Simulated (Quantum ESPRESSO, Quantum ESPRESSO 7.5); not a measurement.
# Tuning the work function of Nb(110)

Wanted: work-function changes of Nb(110) along a row of adsorbates.

Main program and level: Quantum ESPRESSO 7.5; plane-wave DFT, PBEsol, GBRV ultrasoft pseudopotentials (geometry by pw.x at PBE, GBRV ultrasoft).

**What experiment says.**

“Anisotropic work function of elemental crystals” (2019, arxiv:1902.07811) quotes from earlier work for Nb (clean (110) face): work function (clean (110) face) 4.63 eV.

### 1. Starting point

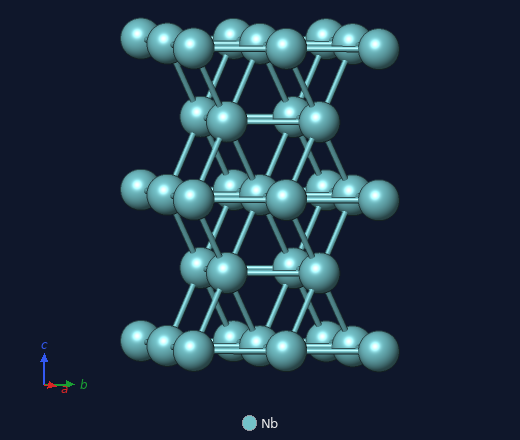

The starting structure, seen from the side, with the c axis up (niobium teal). 2×2×1 cells are drawn. Some periodic images of atoms are drawn too.

The cell holds 5 atoms: 5 Nb. Its edges and angles: a = 2.858 Å, b = 2.858 Å, c = 25.334 Å, α = 90.0°, β = 90.0°, γ = 70.5°. It derives from Nb. Vacuum lies along c.

This is the clean slab. Each overlayer is one atom a surface cell, set on the long-bridge site and held there by symmetry.

### 2. Relaxation with pw.x, clean face, with nosym = False

A first try, with the settings that serve most slabs.

File clean.relax.try.in:

```
&control
  prefix = 'clean.relax'
  outdir = './out'
  pseudo_dir = './pseudo'
  nstep = 40
  forc_conv_thr = 0.001
  calculation = 'relax'
/
&system
  ibrav = 0
  nat = 5
  ntyp = 1
  ecutwfc = 40
  ecutrho = 200
  occupations = 'smearing'
  smearing = 'mv'
  degauss = 0.02
/
&electrons
  conv_thr = 1e-07
  mixing_beta = 0.4
  electron_maxstep = 120
  mixing_mode = 'local-TF'
/
&ions
/
ATOMIC_SPECIES
  Nb  92.9064  nb_pbe_v1.uspp.F.UPF
CELL_PARAMETERS angstrom
  2.33345237791561 -1.65000000000000 0.00000000000000
  2.33345237791561 1.65000000000000 0.00000000000000
  0.00000000000000 0.00000000000000 25.33380951166243
ATOMIC_POSITIONS crystal
  Nb  0.000000000000 0.000000000000 0.315783538055 0 0 0
  Nb  0.500000000000 0.500000000000 0.407891769027 0 0 0
  Nb  0.000000000000 0.000000000000 0.500000000000 0 0 0
  Nb  0.500000000000 0.500000000000 0.592108230973
  Nb  0.000000000000 0.000000000000 0.684216461945
K_POINTS automatic
  10 10 1 0 0 0
```

Launch:

```bash
> OMP_NUM_THREADS=1 mpirun -n 4 pw.x -nk 4 -in clean.relax.try.in > clean.relax.try.out
```

What it wrote:

```text
Program PWSCF v.7.5 starts
[citation notice left out]

     Parallel version (MPI & OpenMP), running on       4 processor cores
     Number of MPI processes:                 4
     Threads/MPI process:                     1

     MPI processes distributed on     1 nodes
[...]
Current dimensions of program PWSCF are:
     Max number of different atomic species (ntypx) = 10
     Max number of k-points (npk) =  40000
     Max angular momentum in pseudopotentials (lmaxx) =  4
     Message from routine setup:
     using ibrav=0 with symmetry is DISCOURAGED, use correct ibrav instead

     K-points division:     npool     =       4
     Subspace diagonalization in iterative solution of the eigenvalue problem:
     a serial algorithm will be used

     G-vector sticks info
     --------------------
     sticks:   dense  smooth     PW     G-vecs:    dense   smooth      PW
     Sum         437     345    117                62775    45001    8439

     Using Slab Decomposition

     bravais-lattice index     =            0
     lattice parameter (alat)  =       5.4006  a.u.
     unit-cell volume          =    1316.4670 (a.u.)^3
     number of atoms/cell      =            5
     number of atomic types    =            1
     number of electrons       =        65.00
     number of Kohn-Sham states=           40
     kinetic-energy cutoff     =      40.0000  Ry
     charge density cutoff     =     200.0000  Ry
     scf convergence threshold =      1.0E-07
     mixing beta               =       0.4000
     number of iterations used =            8  local-TF  mixing
     energy convergence thresh.=      1.0E-04
     force convergence thresh. =      1.0E-03
     Exchange-correlation= SLA  PW   PBE  PBE
                           (   1   4   3   4   0   0   0)
     nstep                     =           40

[...]
PseudoPot. # 1 for Nb read from file:
     ./pseudo/nb_pbe_v1.uspp.F.UPF
     Pseudo is Ultrasoft + core correction, Zval = 13.0
     Generated by new atomic code, or converted to UPF format
     Using radial grid of  887 points,  6 beta functions with:
                l(1) =   0
                l(2) =   0
                l(3) =   1
                l(4) =   1
                l(5) =   2
                l(6) =   2
     Q(r) pseudized with  6 coefficients,  rinner =    1.000   1.000   1.000
                                                       1.000   1.000

     atomic species   valence    mass     pseudopotential
     Nb               13.00    92.90640     Nb( 1.00)

      8 Sym. Ops., with inversion, found

   Cartesian axes

     site n.     atom                  positions (alat units)
         1        Nb     tau(   1) = (   0.0000000   0.0000000   2.7992740  )
[...]
negative rho (up, down):  2.595E-04 0.000E+00

[...]
total energy              =    -589.48839444 Ry
     estimated scf accuracy    <       1.21453305 Ry

[...]
iteration # 16     ecut=    40.00 Ry     beta= 0.40
[...]
negative rho (up, down):  3.172E-03 0.000E+00

[...]
total energy              =    -589.51039759 Ry
     estimated scf accuracy    <       0.00000168 Ry

     iteration # 17     ecut=    40.00 Ry     beta= 0.40
[...]
negative rho (up, down):  3.169E-03 0.000E+00

[...]
End of self-consistent calculation

          k = 0.0000 0.0000 0.0000 (  5715 PWs)   bands (ev):

   -48.6184 -48.6175 -48.3818 -48.3081 -48.2081 -25.0952 -24.9677 -24.6310
   -24.2656 -24.2581 -24.2345 -24.0527 -23.9845 -23.9845 -23.9043 -23.8752
   -23.7658 -23.7611 -23.7606 -23.7111   0.3349   1.0695   1.9238   2.3087
     2.3447   4.3776   4.6400   5.0963   5.5387   5.6405   5.6826   6.0952
     6.1276   6.2337   6.5891   6.8012   7.3852   7.7291   8.5976   8.6262

[...]
the Fermi energy is     5.9875 ev

!    total energy              =    -589.51039769 Ry
     estimated scf accuracy    <       0.00000006 Ry
     smearing contrib. (-TS)   =       0.00076720 Ry
     internal energy E=F+TS    =    -589.51116489 Ry

     The total energy is F=E-TS. E is the sum of the following terms:
     one-electron contribution =   -4658.84772921 Ry
     hartree contribution      =    2335.39934751 Ry
     xc contribution           =     -91.96548266 Ry
     ewald contribution        =    1825.90269947 Ry

     convergence has been achieved in  17 iterations

     negative rho (up, down):  3.169E-03 0.000E+00

     Forces acting on atoms (cartesian axes, Ry/au):

     atom    1 type  1   force =     0.00000000    0.00000000    0.01370229
     atom    2 type  1   force =     0.00000000    0.00000000   -0.01531820
     atom    3 type  1   force =     0.00000000    0.00000000    0.00000000
     atom    4 type  1   force =     0.00000000    0.00000000    0.01531820
     atom    5 type  1   force =     0.00000000    0.00000000   -0.01370229

     Total force =     0.020552     Total SCF correction =     0.000489

     BFGS Geometry Optimization
     Energy error            =      4.1E-04 Ry
     Gradient error          =      1.5E-02 Ry/Bohr

     number of scf cycles    =   1
     number of bfgs steps    =   0

     energy             new  =    -589.5103976895 Ry

     new trust radius        =       0.0153182009 bohr
     new conv_thr            =       0.0000001000 Ry

ATOMIC_POSITIONS (crystal)
Nb               0.0000000000        0.0000000000        0.3157835381    0   0   0
Nb               0.5000000000        0.5000000000        0.4078917690    0   0   0
Nb               0.0000000000        0.0000000000        0.5000000000    0   0   0
Nb               0.5000000000        0.5000000000        0.5924282003
Nb               0.0000000000        0.0000000000        0.6839302461

 %%%%%%%%%%%%%%%%%%%%%%%%%%%%%%%%%%%%%%%%%%%%%%%%%%%%%%%%%%%%%%%%%%%%%%%%%%%%%%
     Error in routine checkallsym (1):
     some of the original symmetry operations not satisfied
 %%%%%%%%%%%%%%%%%%%%%%%%%%%%%%%%%%%%%%%%%%%%%%%%%%%%%%%%%%%%%%%%%%%%%%%%%%%%%%

     stopping ...
[the rest left out]
```

Run time: 40 s. Hardware: 4 MPI ranks of Intel Xeon Platinum 8559C (Emerald Rapids), shared host; peak memory 0.59 GiB.

This try failed: “checkallsym (1): some of the original symmetry operations not satisfied”.

The message: “checkallsym (1): some of the original symmetry operations not satisfied”. The slab starts symmetric, and holding atoms on one side alone breaks that symmetry at the first step; without symmetry the check falls away, at the price of more k points.

### 3. Relaxing the ions, clean face

The run is repeated without symmetry.

The upper layers and the overlayer are relaxed in a plain periodic cell; the small field of the images is left in for this step. Atoms flagged 0 0 0 are held.

clean.relax.in, as its differences from the input of step 2:

```diff
@@ -17,2 +17,3 @@
   degauss = 0.02
+  nosym = .true.
 /
```

Launch:

```bash
> OMP_NUM_THREADS=1 mpirun -n 4 pw.x -nk 4 -in clean.relax.in > clean.relax.out
```

What it wrote:

```text
[banner, memory and clock lines left out]
Program PWSCF v.7.5 starts
[citation notice left out]

[...]
bravais-lattice index     =            0
     lattice parameter (alat)  =       5.4006  a.u.
     unit-cell volume          =    1316.4670 (a.u.)^3
     number of atoms/cell      =            5
     number of atomic types    =            1
     number of electrons       =        65.00
     number of Kohn-Sham states=           40
     kinetic-energy cutoff     =      40.0000  Ry
     charge density cutoff     =     200.0000  Ry
     scf convergence threshold =      1.0E-07
     mixing beta               =       0.4000
     number of iterations used =            8  local-TF  mixing
     energy convergence thresh.=      1.0E-04
     force convergence thresh. =      1.0E-03
     Exchange-correlation= SLA  PW   PBE  PBE
                           (   1   4   3   4   0   0   0)
     nstep                     =           40

[...]
PseudoPot. # 1 for Nb read from file:
     ./pseudo/nb_pbe_v1.uspp.F.UPF
     Pseudo is Ultrasoft + core correction, Zval = 13.0
     Generated by new atomic code, or converted to UPF format
     Using radial grid of  887 points,  6 beta functions with:
                l(1) =   0
                l(2) =   0
                l(3) =   1
                l(4) =   1
                l(5) =   2
                l(6) =   2
     Q(r) pseudized with  6 coefficients,  rinner =    1.000   1.000   1.000
                                                       1.000   1.000

     atomic species   valence    mass     pseudopotential
     Nb               13.00    92.90640     Nb( 1.00)

     No symmetry found

[...]
number of k points=    52  Marzari-Vanderbilt smearing, width (Ry)=  0.0200
[...]
Dense  grid:    62775 G-vectors     FFT dimensions: (  25,  25, 216)

     Smooth grid:    45001 G-vectors     FFT dimensions: (  24,  24, 200)

     Check: negative core charge=   -0.000001

     Initial potential from superposition of free atoms

     starting charge      64.9863, renormalised to      65.0000

     negative rho (up, down):  3.117E-03 0.000E+00
     Starting wfcs are   65 randomized atomic wfcs

     per-process dynamical memory:    84.2 Mb

     Self-consistent Calculation

     iteration #  1     ecut=    40.00 Ry     beta= 0.40
     Davidson diagonalization with overlap
     ethr =  1.00E-02,  avg # of iterations =  2.0

     negative rho (up, down):  1.045E-03 0.000E+00

     total energy              =    -589.56041656 Ry
     estimated scf accuracy    <       6.04298343 Ry

     iteration #  2     ecut=    40.00 Ry     beta= 0.40
[...]
negative rho (up, down):  2.635E-04 0.000E+00

[...]
total energy              =    -589.48822305 Ry
     estimated scf accuracy    <       1.21647575 Ry

     iteration #  3     ecut=    40.00 Ry     beta= 0.40
[...]
negative rho (up, down):  9.312E-05 0.000E+00

[...]
total energy              =    -589.48982667 Ry
     estimated scf accuracy    <       0.17384568 Ry

     iteration #  4     ecut=    40.00 Ry     beta= 0.40
[...]
negative rho (up, down):  7.739E-05 0.000E+00

[...]
total energy              =    -589.51951786 Ry
     estimated scf accuracy    <       0.96877502 Ry

     iteration #  5     ecut=    40.00 Ry     beta= 0.40
[...]
negative rho (up, down):  4.898E-05 0.000E+00

[...]
total energy              =    -589.50720657 Ry
     estimated scf accuracy    <       0.54904074 Ry

     iteration #  6     ecut=    40.00 Ry     beta= 0.40
[...]
negative rho (up, down):  4.094E-05 0.000E+00

[...]
total energy              =    -589.51285280 Ry
     estimated scf accuracy    <       0.05430768 Ry

[...]
iteration # 14     ecut=    40.00 Ry     beta= 0.40
[...]
negative rho (up, down):  3.151E-03 0.000E+00

[...]
total energy              =    -589.51039267 Ry
     estimated scf accuracy    <       0.00005720 Ry

     iteration # 15     ecut=    40.00 Ry     beta= 0.40
[...]
negative rho (up, down):  3.176E-03 0.000E+00

[...]
total energy              =    -589.51039707 Ry
     estimated scf accuracy    <       0.00000192 Ry

     iteration # 16     ecut=    40.00 Ry     beta= 0.40
[...]
negative rho (up, down):  3.173E-03 0.000E+00

[...]
total energy              =    -589.51039760 Ry
     estimated scf accuracy    <       0.00000152 Ry

     iteration # 17     ecut=    40.00 Ry     beta= 0.40
[...]
negative rho (up, down):  3.169E-03 0.000E+00

[...]
End of self-consistent calculation

          k = 0.0000 0.0000 0.0000 (  5715 PWs)   bands (ev):

   -48.6182 -48.6173 -48.3817 -48.3080 -48.2080 -25.0951 -24.9675 -24.6308
   -24.2655 -24.2580 -24.2344 -24.0526 -23.9843 -23.9843 -23.9043 -23.8751
   -23.7657 -23.7611 -23.7606 -23.7110   0.3350   1.0696   1.9239   2.3088
     2.3448   4.3777   4.6401   5.0964   5.5388   5.6406   5.6827   6.0953
     6.1277   6.2338   6.5894   6.8013   7.3853   7.7292   8.5977   8.6263

          k = 0.0612 0.0866 0.0000 (  5672 PWs)   bands (ev):

   -48.6053 -48.6046 -48.3668 -48.2974 -48.2007 -25.0615 -24.9517 -24.6447
   -24.3568 -24.3029 -24.2364 -24.0749 -24.0370 -24.0285 -23.9836 -23.8478
   -23.8438 -23.8017 -23.7920 -23.7438   0.6319   1.3493   2.2075   2.5971
     2.6425   4.4477   4.6911   5.1308   5.4204   5.5545   5.7027   5.8225
     6.0202   6.3867   6.4205   6.6902   7.1350   7.6144   8.4324   8.4473

[...]
the Fermi energy is     5.9876 ev

!    total energy              =    -589.51039769 Ry
     estimated scf accuracy    <       0.00000005 Ry
     smearing contrib. (-TS)   =       0.00076740 Ry
     internal energy E=F+TS    =    -589.51116510 Ry

     The total energy is F=E-TS. E is the sum of the following terms:
     one-electron contribution =   -4658.84856888 Ry
     hartree contribution      =    2335.40017377 Ry
     xc contribution           =     -91.96546946 Ry
     ewald contribution        =    1825.90269947 Ry

     convergence has been achieved in  17 iterations

     negative rho (up, down):  3.169E-03 0.000E+00

     Forces acting on atoms (cartesian axes, Ry/au):

     atom    1 type  1   force =    -0.00000015    0.00000010    0.01370721
     atom    2 type  1   force =     0.00000042   -0.00000044   -0.01531970
     atom    3 type  1   force =     0.00000002   -0.00000095   -0.00000122
     atom    4 type  1   force =    -0.00000066    0.00000032    0.01532063
     atom    5 type  1   force =     0.00000036    0.00000097   -0.01370691

     Total force =     0.020557     Total SCF correction =     0.000480

     BFGS Geometry Optimization
     Energy error            =      4.1E-04 Ry
     Gradient error          =      1.5E-02 Ry/Bohr

     number of scf cycles    =   1
     number of bfgs steps    =   0

     energy             new  =    -589.5103976943 Ry

     new trust radius        =       0.0153206301 bohr
     new conv_thr            =       0.0000001000 Ry

ATOMIC_POSITIONS (crystal)
Nb               0.0000000000        0.0000000000        0.3157835381    0   0   0
Nb               0.5000000000        0.5000000000        0.4078917690    0   0   0
Nb               0.0000000000        0.0000000000        0.5000000000    0   0   0
Nb               0.4999998743        0.4999999767        0.5924282511
Nb              -0.0000001144        0.0000001955        0.6839301495

[...]
NEW-OLD atomic charge density approx. for the potential

     Check: negative core charge=   -0.000001

     negative rho (up, down):  3.172E-03 0.000E+00

     per-process dynamical memory:    89.5 Mb

[...]
!    total energy              =    -589.51078744 Ry
[...]
Total force =     0.017577     Total SCF correction =     0.000758
[...]
number of bfgs steps    =   1
[...]
energy             new  =    -589.5107874413 Ry
[...]
WARNING: bfgs curvature condition failed, Theta= 0.936
     new trust radius        =       0.0168526931 bohr
[...]
!    total energy              =    -589.51115275 Ry
[...]
Total force =     0.014130     Total SCF correction =     0.000126
[...]
number of bfgs steps    =   2
[...]
energy             new  =    -589.5111527471 Ry
[...]
new trust radius        =       0.0252790396 bohr
[...]
!    total energy              =    -589.51183677 Ry
[...]
Total force =     0.002156     Total SCF correction =     0.000053
[...]
number of bfgs steps    =   7
[...]
energy             new  =    -589.5118367730 Ry
[...]
new trust radius        =       0.0095898704 bohr
[...]
iteration #  9     ecut=    40.00 Ry     beta= 0.40
[...]
negative rho (up, down):  3.149E-03 0.000E+00

[...]
End of self-consistent calculation

          k = 0.0000 0.0000 0.0000 (  5715 PWs)   bands (ev):

   -48.6051 -48.5716 -48.3657 -48.2710 -48.2001 -25.0983 -24.9744 -24.6021
   -24.2507 -24.2410 -24.1684 -24.0290 -23.9711 -23.9423 -23.8621 -23.8591
   -23.7532 -23.7460 -23.7265 -23.7132   0.3474   1.0740   1.9354   2.2905
     2.3461   4.3567   4.5918   5.1145   5.5331   5.6847   5.7132   6.1386
     6.1485   6.2141   6.5677   6.9604   7.2729   7.8125   8.6132   8.6434

          k = 0.0612 0.0866 0.0000 (  5672 PWs)   bands (ev):

   -48.5923 -48.5576 -48.3512 -48.2609 -48.1929 -25.0654 -24.9578 -24.6194
   -24.3386 -24.2863 -24.1856 -24.0407 -24.0170 -23.9938 -23.9381 -23.8341
   -23.8265 -23.7845 -23.7678 -23.7396   0.6444   1.3557   2.2189   2.5813
     2.6404   4.4260   4.6420   5.1449   5.3821   5.5537   5.7379   5.8950
     6.0228   6.4048   6.5415   6.6898   7.2121   7.5224   8.4194   8.4676

[...]
6.5207   6.9215   7.4160   8.6035   8.7601
```

It took 6.5 min on 4 MPI ranks; peak memory 0.69 GiB; 26 min of CPU time.

The steps of the relaxation:

| step | energy less that of the first step (eV) | largest force (eV/Å) |
| --- | --- | --- |
| 1 | 0.0000 | 0.3939 |
| 2 | -0.0053 | 0.3289 |
| 3 | -0.0103 | 0.2592 |
| 4 | -0.0158 | 0.1797 |
| 5 | -0.0192 | 0.0484 |
| 6 | -0.0193 | 0.0446 |
| 7 | -0.0194 | 0.0485 |
| 8 | -0.0196 | 0.0497 |
| 9 | -0.0199 | 0.0464 |
| 10 | -0.0202 | 0.0351 |
| 11 | -0.0204 | 0.0095 |

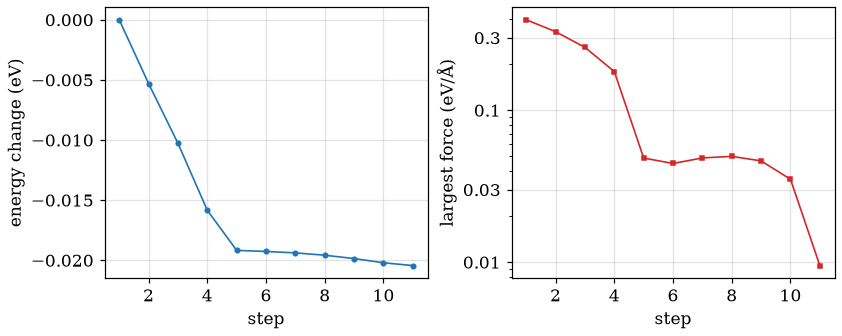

Energy and largest force along the relaxation.

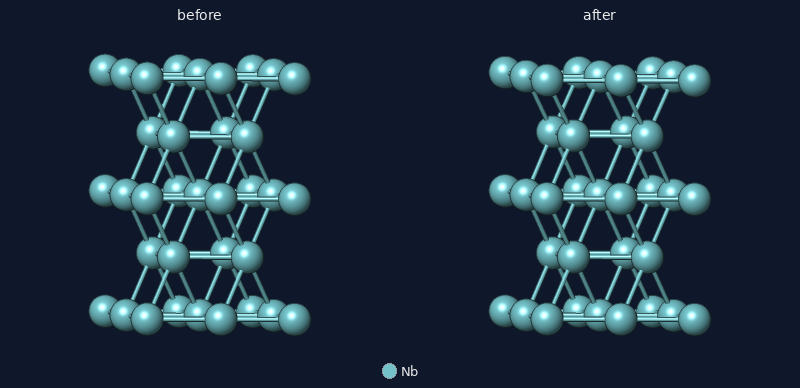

The structure before and after the relaxation, drawn at the same scale.

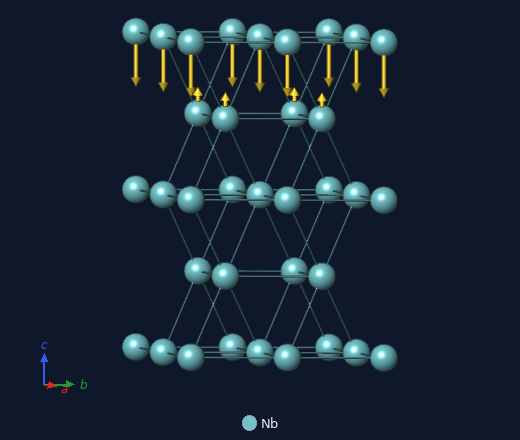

Displacements in the relaxation, exaggerated; the longest in the cell stands for 0.08 Å. 2×2×1 cells are drawn. Some periodic images of atoms are drawn too.

The atoms that moved most (Å):

| atom | dx | dy | dz | length |
| --- | --- | --- | --- | --- |
| Nb5 | 0.000 | 0.000 | -0.080 | 0.080 |
| Nb4 | 0.000 | 0.000 | 0.028 | 0.028 |

The relaxed structure:

```xyz
5
Lattice="2.3335 -1.6500 0.0000 2.3335 1.6500 0.0000 0.0000 0.0000 25.3338" Properties=species:S:1:pos:R:3
Nb    0.0000    0.0000    8.0000
Nb    2.3335    0.0000   10.3335
Nb    0.0000    0.0000   12.6669
Nb    2.3335    0.0000   15.0283
Nb    0.0000    0.0000   17.2537
```

The relaxation lowers the energy by 4 meV an atom. On the free atoms the largest force ends at 0.009 eV/Å.

Numbers from this step:

- free energy: -8020.7180 eV
- Fermi energy: 6.002 eV

(Continued in part 2 of 8.)

[Logs are printed without paths, hosts, clocks, repeated set-up lines and the standing remarks that a program may print on its own settings, such as how far it seeks lower states.]

[Hosts, paths, dates, database ids (printed as entryN), source tags and the programs' standing remarks are cut or masked in the printed files.]

[Maps of the electrostatic potential energy from the unnamed code leave out the sawtooth potential of an applied field or a dipole correction, so their vacuum need not be flat; planar profiles and work functions include it.]
